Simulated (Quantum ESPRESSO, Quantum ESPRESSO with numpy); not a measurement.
# CaF2 (Fluorite): polar coupling, polarons and model mobilities

Wanted: Fröhlich constants, polaron energies and a first estimate of mobilities in CaF2 (Fluorite).

Method: DFT LDA, scalar-relativistic, plane waves, PseudoDojo norm-conserving pseudopotentials, in Quantum ESPRESSO 7.5.

**Measured values to reproduce.**

For CaF2, fluorite (Bridgman-grown crystal machined into a cylinder, 81 K), “Microwave characterisation of CaF2 at cryogenic temperatures using a dielectric resonator technique” (2012, arxiv:1209.0110) gives, by TE011 dielectric resonator: static dielectric constant (real relative permittivity at 29.25 GHz, 81 K) 6.505 ± 0.026 [Microwave value at 29.25 GHz; uncertainty dominated by sample dimensions].

## 1. The starting structure

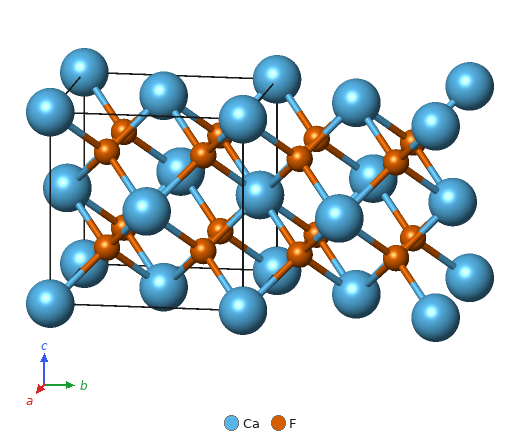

Start, viewed slightly off an axis; calcium blue, fluorine orange. 1×2×1 cells are drawn. This picture shows the conventional cell, with its axes. Some periodic images of atoms are drawn too.

## 2. Ground state

The self-consistent density of the unstrained cell, on which its band runs build.

Contents of scf.in:

```
 &control
    calculation='scf',
    prefix='x',
    outdir='./tmp',
    pseudo_dir='./pseudo',
    tprnfor=.true.,
    tstress=.true.,
 /
 &system
    ibrav=0,
    nat=3,
    ntyp=2,
    ecutwfc=84.0,
    occupations='fixed',
    nbnd=14,
 /
 &electrons
    conv_thr=1.0d-12,
    mixing_beta=0.7,
    electron_maxstep=100,
 /
ATOMIC_SPECIES
 Ca     40.0780  Ca.upf
 F      18.9984  F.upf
CELL_PARAMETERS angstrom
     0.000000000    2.731000000    2.731000000
     2.731000000    0.000000000    2.731000000
     2.731000000    2.731000000    0.000000000
ATOMIC_POSITIONS crystal
 Ca     0.000000000   0.000000000   0.000000000
 F      0.250000000   0.250000000   0.250000000
 F      0.750000000   0.750000000   0.750000000
K_POINTS automatic
 8 8 8 0 0 0
```

Run with:

```bash
$ OMP_NUM_THREADS=1 mpirun -n 8 pw.x -nk 8 -in scf.in > scf.out
```

Log:

```text
Program PWSCF v.7.5

     This program is part of the open-source Quantum ESPRESSO suite
     for quantum simulation of materials; please cite
         "P. Giannozzi et al., J. Phys.:Condens. Matter 21 395502 (2009);
         "P. Giannozzi et al., J. Phys.:Condens. Matter 29 465901 (2017);
         "P. Giannozzi et al., J. Chem. Phys. 152 154105 (2020);
     in publications or presentations arising from this work. More details at

     Message from routine setup:
[...]
Total force =     0.000000     Total SCF correction =     0.000000

     Computing stress (Cartesian axis) and pressure

          total   stress  (Ry/bohr**3)                   (kbar)     P=      -67.08
[...]
0.00000000  -0.00045598  -0.00000000            0.00      -67.08       -0.00
  -0.00000000   0.00000000  -0.00045598           -0.00        0.00      -67.08

     Writing all to output data dir ./tmp/x.save/ :
     XML data file, charge density, pseudopotentials, collected wavefunctions

   JOB DONE.
[key lines of the parts left out:]
!    total energy              =    -176.20077893 Ry
convergence has been achieved in  13 iterations
```

Wall time 4.3 s (8 MPI ranks of Intel Xeon 6975P-C (Granite Rapids), shared host); peak memory 0.08 GiB; 33 s of CPU time.

This step gave:

```
free energy                  : -2397.3337 eV
energy per atom              : -799.1112 eV
volume per atom              : 13.58 Å³
pressure                     : -6.708 GPa
gap on the ground-state mesh : 6.947 eV
```

At this level the gap is 6.95 eV on the k-mesh of the self-consistent run, which can miss the band edges.

## 3. Curvature at the band edges

The curvature is taken from levels at small steps around each extremum, in 13 directions and at two step lengths.

Contents of bands.in:

```
 &control
  verbosity = 'high'
    calculation='bands',
    prefix='x',
    outdir='./tmp',
    pseudo_dir='./pseudo',
 /
 &system
  nbnd = 21
    ibrav=0,
    nat=3,
    ntyp=2,
    ecutwfc=84.0,
    occupations='fixed',
 /
 &electrons
  diago_full_acc = .true.
  diago_thr_init = 1.0d-9
    conv_thr=1.0d-12,
    mixing_beta=0.7,
    electron_maxstep=100,
 /
ATOMIC_SPECIES
 Ca     40.0780  Ca.upf
 F      18.9984  F.upf
CELL_PARAMETERS angstrom
     0.000000000    2.731000000    2.731000000
     2.731000000    0.000000000    2.731000000
     2.731000000    2.731000000    0.000000000
ATOMIC_POSITIONS crystal
 Ca     0.000000000   0.000000000   0.000000000
 F      0.250000000   0.250000000   0.250000000
 F      0.750000000   0.750000000   0.750000000
K_POINTS crystal
 159
   0.000000000  0.000000000  0.000000000 1
   0.000000000  0.003477217  0.003477217 1
   0.003477217  0.000000000  0.003477217 1
   0.003477217  0.003477217  0.000000000 1
   0.002458764  0.002458764  0.004917528 1
  -0.002458764  0.002458764  0.000000000 1
   0.002458764  0.004917528  0.002458764 1
  -0.002458764  0.000000000  0.002458764 1
      [... 151 more points cut here ...]
```

Run with:

```bash
$ OMP_NUM_THREADS=1 mpirun -n 8 pw.x -nk 8 -in bands.in > bands.out
```

Log:

```text
[banner, memory and clock lines left out]
Program PWSCF v.7.5

     Atomic positions and unit cell read from directory:
     ./tmp/x.save/

     Message from routine setup:
     using ibrav=0 with symmetry is DISCOURAGED, use correct ibrav instead

     G-vector sticks info

     bravais-lattice index     =            0
     lattice parameter (alat)  =       7.2985  a.u.
     unit-cell volume          =     274.9107 (a.u.)^3
     number of atoms/cell      =            3
     number of atomic types    =            2
     number of electrons       =        24.00
[...]
14.1734  14.1734  19.4923  19.4928  19.4928

          k =-0.0000 0.0049 0.0000 (  3527 PWs)   bands (ev):

[...]
14.1734  14.1734  19.4923  19.4928  19.4928

          k =-0.0000-0.0000 0.0049 (  3527 PWs)   bands (ev):

[...]
14.1734  14.1734  19.4923  19.4928  19.4928

     [... levels at further points cut ...]
          k =-0.6787-0.0284-0.0284 (  3555 PWs)   bands (ev):

   -32.4916 -16.8878 -16.0235 -13.8312 -13.8228 -12.9856   0.2029   1.2884
     1.2957   2.5914   2.5974   2.9546  10.8795  12.4364  12.9915  13.7880
    13.8189  15.8929  17.6348  19.2428  20.1218

     XML data file, pseudopotentials, collected wavefunctions
```

It took 9.7 s on 8 MPI ranks; peak memory 0.08 GiB; 75 s of CPU time.

Numbers from this step:

```yaml
gap: 6.948 eV
least_direct_gap_at_the_extrema: 7.206 eV
```

Principal masses from central differences at 0.008 and 0.03 1/Å; none where several bands meet, where no mass tensor could be fitted or where the gap at the point is too small for a parabola; 0.04 and 0.08 1/Å away from Γ, extrapolated to zero step, since the plane-wave count jumps with k. Band extrema:

```csv
band,point,k1,k2,k3,valleys in the zone,degeneracy,E - E_VBM (eV),direct gap there (eV),m1 (m_e),m2 (m_e),m3 (m_e),DOS mass of one valley (m_e),conductivity mass (m_e),non-parabolicity (1/eV)
conduction,Γ,0,0,0,1,1,6.948,7.206,0.545,0.545,0.545,0.545,0.545,-
conduction,X,0,0.5,0.5,3,1,7.899,7.899,1.55,1.87,1.87,1.75,1.75,-
valence,X,0,0.5,0.5,3,1,0,7.899,0.783,7.24,7.24,3.45,1.93,-
```

The refined gap is 6.948 eV, within a few meV of the value on the ground-state mesh.

## 4. Deformation potentials

Levels of different cells share no zero. Differences between bands need none; single edges are taken against the potential at the nuclei and a deep semicore band.

This step: DFT LDA, scalar-relativistic, plane waves, PseudoDojo norm-conserving pseudopotentials (Quantum ESPRESSO with numpy post-processing).

This step gave:

```yaml
bulk_modulus: 70 GPa
conduction_volume_potential: -0.96 eV, from the deepest semicore band
valence_volume_potential: 4.933 eV, from the deepest semicore band
c11: 147.8 GPa
c12: 30.7 GPa
c44: 30 GPa
effective_acoustic_potentials: 0.96 eV, electrons, as the scattering model takes them: the volume part, with a shear part where a uniaxial potential or b and d were obtained; below cubic symmetry the r.m.s. over the strain directions that were run, each counted once
volume_deformation_potential_of_the_gap: -5.893 eV, dE_gap/dlnV
pressure_coefficient_of_the_gap: 84.2 meV/GPa
```

Central differences at +-0.01; hydro per unit volume strain; trig: xy = yz = xz; mean over a degenerate set; potential at the nuclei: smooth potential under a Gaussian of 0.2 Å, mean over atoms; neither reference gives absolute potentials. Deformation, by row:

```csv
strain,band,point,kx (Å⁻¹),ky (Å⁻¹),kz (Å⁻¹),"dE/d(strain), from the electrostatic potential at the nuclei (eV)",the same from the deepest semicore band (eV),lowest branch less the mean (eV),highest branch less the mean (eV)
hydro,conduction,Γ,0,0,0,-4.329,-0.96,-,-
hydro,valence,X,-1.15,0,0,1.564,4.933,-,-
zz,conduction,Γ,0,0,0,-4.329,-0.954,-,-
zz,valence,X,-1.15,0,0,3.439,6.814,-,-
zz,valence,X,0,0,-1.15,-2.192,1.183,-,-
trig,conduction,Γ,0,0,0,-0.006,-0.031,-,-
trig,valence,X,-1.15,0,0,-0.03,-0.055,-,-
```

One per cent more volume, by uniform scaling, moves the gap of 6.95 eV by -59 meV.

## 5. Zone-centre phonons and dielectric response

Polar scattering is set by the two dielectric constants and the longitudinal optical modes, which linear response at the zone centre gives.

This step: DFT LDA, scalar-relativistic, plane waves, PseudoDojo norm-conserving pseudopotentials (Quantum ESPRESSO 7.5).

Contents of ph.in:

```
phonons
 &inputph
    prefix='x',
    outdir='./tmp',
    fildyn='g.dyn',
    tr2_ph=1.0d-16,
    epsil=.true.,
 /
0.000000000 0.000000000 0.000000000
```

scf.in is that of step 2.

Run with:

```bash
$ OMP_NUM_THREADS=1 mpirun -n 8 ph.x -nk 8 -in ph.in > ph.out
```

Log:

```text
[banner, memory and clock lines left out]
Program PHONON v.7.5

     ./tmp/x.save/

     IMPORTANT: XC functional enforced from input :
     Exchange-correlation= PW
                           (   1   4   0   0   0   0   0)
     Any further DFT definition will be discarded
     Please, verify this is what you really want

     G-vector sticks info

     Reading collected, re-writing distributed wavefunctions in ./tmp/

     Number and degeneracy of irreps per q-point
       N         xq(1)         xq(2)         xq(3)   N irreps
[...]
freq (    1) =       0.105181 [THz] =       3.508466 [cm-1]
     freq (    2) =       0.105181 [THz] =       3.508466 [cm-1]
     freq (    3) =       0.105181 [THz] =       3.508466 [cm-1]
[...]
freq (    8) =       8.918716 [THz] =     297.496346 [cm-1]
     freq (    9) =       8.918716 [THz] =     297.496346 [cm-1]
 **************************************************************************

     Mode symmetry, O_h (m-3m)  point group:

     freq (   1-   3) =          3.5  [cm-1]   --> T_1u G_15  G_4- I
     freq (   4-   6) =        222.7  [cm-1]   --> T_1u G_15  G_4- I
     freq (   7-   9) =        297.5  [cm-1]   --> T_2g G_25' G_5+ R
```

Wall time 65 s (8 MPI ranks); peak memory 0.32 GiB; 8.6 min of CPU time.

ε∞:

```
2.31 0.00 0.00
0.00 2.31 0.00
0.00 0.00 2.31
```

Born charge (rows field, columns displacement), before the sum rule (e), principal values of the symmetric part by kind of site:

| atom | atoms with these values | low | middle | high | mean |
| --- | --- | --- | --- | --- | --- |
| Ca1 | 1 | 2.36 | 2.36 | 2.36 | 2.36 |
| F2 | 2 | -1.18 | -1.18 | -1.18 | -1.18 |

In full for Ca1:

```
2.36 0.00 0.00
0.00 2.36 0.00
0.00 0.00 2.36
```

Normalised displacements of the dynamical-matrix file; no sum rule. Modes at Γ, with each element's share of the kinetic energy:

| mode | frequency (cm⁻¹) | symmetry | Ca % | F % |
| --- | --- | --- | --- | --- |
| 1 | 3.5 | T_1u G_15 G_4- I | 51 | 49 |
| 2 | 3.5 | T_1u G_15 G_4- I | 51 | 49 |
| 3 | 3.5 | T_1u G_15 G_4- I | 51 | 49 |
| 4 | 222.7 | T_1u G_15 G_4- I | 49 | 51 |
| 5 | 222.7 | T_1u G_15 G_4- I | 49 | 51 |
| 6 | 222.7 | T_1u G_15 G_4- I | 49 | 51 |
| 7 | 297.5 | T_2g G_25' G_5+ R | 0 | 100 |
| 8 | 297.5 | T_2g G_25' G_5+ R | 0 | 100 |
| 9 | 297.5 | T_2g G_25' G_5+ R | 0 | 100 |

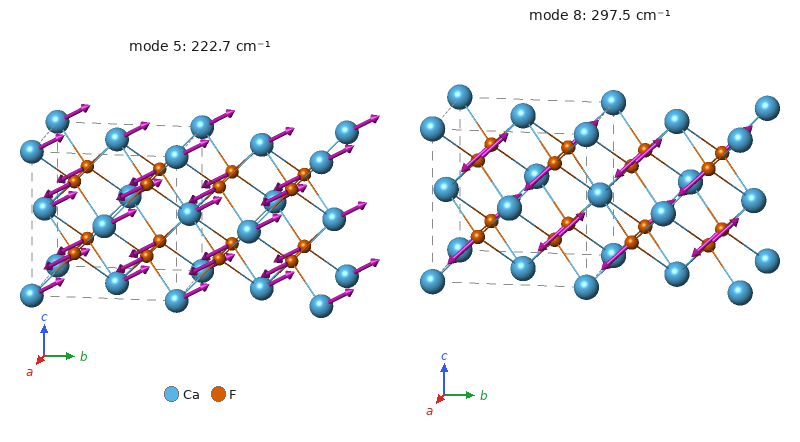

Displacement patterns of modes 5 and 8 at Γ; arrows are exaggerated. 1×2×1 conventional cells are drawn. Some periodic images of atoms are drawn too.

## 6. dynmat.x

The dynamical matrix is diagonalised with the sum rule, and the modes' dipoles give the ionic part of the static constant.

Contents of dynmat.in:

```
 &input
    fildyn='g.dyn',
    asr='simple',
    fileig='dynmat.eig',
    lperm=.true.,
 /
```

Run with:

```bash
$ dynmat.x -in dynmat.in > dynmat.out
```

Log:

```text
[banner, memory and clock lines left out]
Program DYNMAT v.7.5

     Reading Dynamical Matrix from file g.dyn
     ...Force constants read
     ...epsilon and Z* read
     A direction for q was not specified:TO-LO splitting will be absent

     Polarizability (A^3 units)
     multiply by 0.695660 for Clausius-Mossotti correction
         4.254704    0.000000    0.000000
         0.000000    4.254704    0.000000
         0.000000    0.000000    4.254704

     IR activities are in (D/A)^2/amu units

# mode   [cm-1]    [THz]      IR
    1     -0.00   -0.0000    0.0000
[...]
... with zone-center polar mode contributions
[...]
-0.000000    9.293930    0.000000
        -0.000000    0.000000    9.293930

00    -0.000000   0.000000   )
 ( -0.568656   0.000000     0.195028   0.000000    -0.372282   0.000000   )
 (  0.568656   0.000000    -0.195028   0.000000     0.372282   0.000000   )
     freq (    9) =       8.918705 [THz] =     297.495986 [cm-1]
 ( -0.000000   0.000000    -0.000000   0.000000    -0.000000   0.000000   )
 (  0.295596   0.000000    -0.259649   0.000000    -0.587542   0.000000   )
 ( -0.295596   0.000000     0.259649   0.000000     0.587542   0.000000   )
 **************************************************************************
```

Run time: 0.64 s. Hardware: 1 thread; peak memory 0.32 GiB.

Unit eigenvectors of the mass-weighted matrix after the sum rule; no LO-TO term. Modes at Γ, with each element's share of the kinetic energy:

```csv
mode,frequency (cm⁻¹),symmetry,Ca %,F %
1,0.0,T_1u G_15 G_4- I,51,49
2,0.0,T_1u G_15 G_4- I,51,49
3,0.0,T_1u G_15 G_4- I,51,49
4,222.6,T_1u G_15 G_4- I,49,51
5,222.6,T_1u G_15 G_4- I,49,51
6,222.6,T_1u G_15 G_4- I,49,51
7,297.5,T_2g G_25' G_5+ R,0,100
8,297.5,T_2g G_25' G_5+ R,0,100
9,297.5,T_2g G_25' G_5+ R,0,100
```

Each mode apart, no LO-TO term. Lines of the infrared spectrum (strongest = 100):

| position (cm⁻¹) | lines merged | label | IR intensity, relative |
| --- | --- | --- | --- |
| 223 | 3 | T_1u G_15 G_4- I | 100 |
| 298 | 3 | T_2g G_25' G_5+ R | 0.0 |

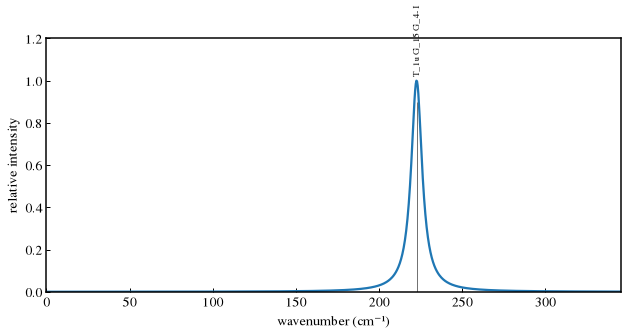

The infrared spectrum, broadened with Lorentzians of width 8 cm⁻¹; bars mark the lines.

ε₀ (ions relaxed, fixed cell):

```
9.29 0.00 0.00
0.00 9.29 0.00
0.00 0.00 9.29
```

## 7. Zone-centre modes with the field of longitudinal waves

Contents of dynmat.in:

```
 &input
    fildyn='g.dyn',
    asr='simple',
    fileig='dynmat.eig',
    q(1)=1.0,
    q(2)=0.0,
    q(3)=0.0,
 /
```

Run with:

```bash
$ dynmat.x -in dynmat.in > dynmat.out
```

Log:

```text
[banner, memory and clock lines left out]
Program DYNMAT v.7.5

     Reading Dynamical Matrix from file g.dyn
     ...Force constants read
     ...epsilon and Z* read

     Polarizability (A^3 units)
     multiply by 0.695660 for Clausius-Mossotti correction
         4.254704    0.000000    0.000000
         0.000000    4.254704    0.000000
         0.000000    0.000000    4.254704

     IR activities are in (D/A)^2/amu units

# mode   [cm-1]    [THz]      IR
    1     -0.00   -0.0000    0.0000
    2     -0.00   -0.0000    0.0000
    3      0.00    0.0000    0.0000
[...]
freq (    7) =       8.918705 [THz] =     297.495986 [cm-1]
 (  0.000000   0.000000    -0.000000   0.000000     0.000000   0.000000   )
 (  0.075333   0.000000    -0.046210   0.000000     0.701562   0.000000   )
 ( -0.075333   0.000000     0.046210   0.000000    -0.701562   0.000000   )
     freq (    8) =       8.918705 [THz] =     297.495986 [cm-1]
[...]
freq (    9) =      13.381497 [THz] =     446.358684 [cm-1]
[...]
(  0.587338   0.000000    -0.000000   0.000000    -0.000000   0.000000   )
 (  0.587338   0.000000     0.000000   0.000000    -0.000000   0.000000   )
 **************************************************************************
```

Wall time 0.63 s (1 thread); peak memory 0.32 GiB.

## 8. Polaron and mobility models

The masses and dielectric data now enter closed formulas: Feynman's polaron for polar coupling.

This step: DFT LDA, scalar-relativistic, plane waves, PseudoDojo norm-conserving pseudopotentials (Quantum ESPRESSO with numpy post-processing).

This step gave:

```
electron hydrogenic level : 85.9 meV, effective-mass donor or acceptor, conductivity mass and static constant
electron bohr radius      : 9.02 Å
```

Isotropic Froehlich model, one effective LO mode; binding, v, w, mass and radius near 0 K, while the mobility takes v and w at 300 K. Polarons, by row:

```csv
carrier,Froehlich alpha,alpha hw (meV),Feynman binding energy (meV),v,w,model mass v²/w² (band masses),radius (Å),Hellwarth mobility at 300 K (cm²/Vs)
electron,3.76,208,222,3.57,2.36,2.29,13.7,8.29
hole,9.46,523,691,11.1,1.23,81.8,2.33,0.321
```

Polar modes alone. Electron mobility, Hellwarth polaron against temperature:

```csv
temperature (K),"electron mobility, Hellwarth polaron (cm²/Vs)"
100,267
150,43.9
200,18.6
300,8.29
400,5.77
500,4.73
700,3.84
```

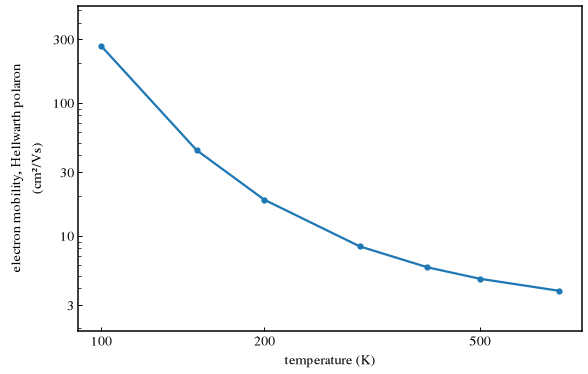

Electron mobility, Hellwarth polaron against temperature.

Polar modes alone. Hole mobility, Hellwarth polaron against temperature:

| temperature (K) | hole mobility, Hellwarth polaron (cm²/Vs) |
| --- | --- |
| 100 | 38.7 |
| 150 | 4.35 |
| 200 | 1.29 |
| 300 | 0.321 |
| 400 | 0.154 |
| 500 | 0.107 |
| 700 | 0.0864 |

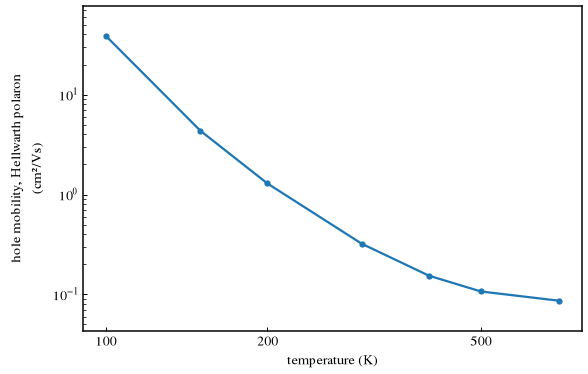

Hole mobility, Hellwarth polaron against temperature.

Formulas: α = (e²/4πε₀ħ)(1/ε∞ − 1/ε₀)√(m/2ħω) with the density-of-states mass of one valley; Feynman's variational v and w at temperature (Ōsaka), with Hellwarth's mobility on the conductivity mass; acoustic rate ∝ D² kT g(E)/C; Brooks–Herring impurities; elastic rates added at each energy, and the polar term solved with its in-scattering on Rode's ladder of energies E ± ħω; hydrogenic level 13.6 eV · m/ε₀² on the conductivity mass.

The models took:

| Quantity | Value |
| --- | --- |
| masses from | DFT LDA, scalar-relativistic, plane waves, PseudoDojo norm-conserving pseudopotentials  |
| coupling from | DFT LDA, scalar-relativistic, plane waves, PseudoDojo norm-conserving pseudopotentials  |
| ε∞ | 2.312  |
| ε static | 9.294  |
| LO energy | 55.34 meV, effective (Hellwarth-Biaggio B) |
| longitudinal modulus | 125 GPa |
| potential reference | deepest semicore band  |
| electron DOS mass | 0.545 m_e, one valley and band |
| electron conductivity mass | 0.545 m_e |
| electron valleys or bands | 1  |
| hole DOS mass | 3.45 m_e, one valley and band |
| hole conductivity mass | 1.93 m_e |
| hole valleys or bands | 3  |

## 9. What came out

| Item | Value |
| --- | --- |
| electron polaron | α = 3.76, binding 222 meV, Hellwarth mobility (polar modes) 8.29 cm²/Vs at 300 K |
| hole polaron | α = 9.46, binding 691 meV, Hellwarth mobility (polar modes) 0.321 cm²/Vs at 300 K |
| electron hydrogenic level | 85.9 meV, effective-mass donor or acceptor, conductivity mass and static constant |
| electron bohr radius | 9.02 Å |

The electron couples with intermediate strength. The hole couples strongly (α over 6): the continuum model fails near the lattice spacing, and a small polaron is likely. No relaxation-time mobility is given for the electron: its polar coupling is too strong for a scattering picture. No relaxation-time mobility is given for the hole: its polar coupling is too strong for a scattering picture. The continuum model cannot tell whether a carrier traps itself on a few atoms, as holes do in many halides and oxides. The polaron radius of the hole lies under the size of the cell, where the continuum picture fails. These are closed-form models on parabolic, isotropic bands, good for trends. They leave out intervalley, optical deformation and piezoelectric scattering, so where polar coupling is weak the mobilities can be several times too high, for holes up to ten times. Semilocal functionals usually give gaps that are too small, and light masses that are too light along with them.

Calculation against experiment:

| quantity | measured | LDA PseudoDojo norm-conserving, Quantum ESPRESSO |
| --- | --- | --- |
| static dielectric constant (mean of the tensor) | 6.505 | 9.29 (+42.9 %) |

Measured values from arxiv:1209.0110 (2012).

Verdict: The static dielectric constant is off by +42.9 %: a clear miss. The grades are ours: good and fair within 10 and 25 % for the static dielectric constant. For static dielectric constant the calculation has a static lattice, without zero-point motion or thermal motion (measured at up to 81 K). No cell relaxation is part of this session.

[Launcher and loader lines and one remark on files are left out of these logs.]

[Logs are printed without paths, hosts, clocks, repeated set-up lines and the standing remarks that a program may print on its own settings, such as how far it seeks lower states.]

[Hosts, paths, dates, database ids (printed as entryN), source tags and the programs' standing remarks are cut or masked in the printed files.]
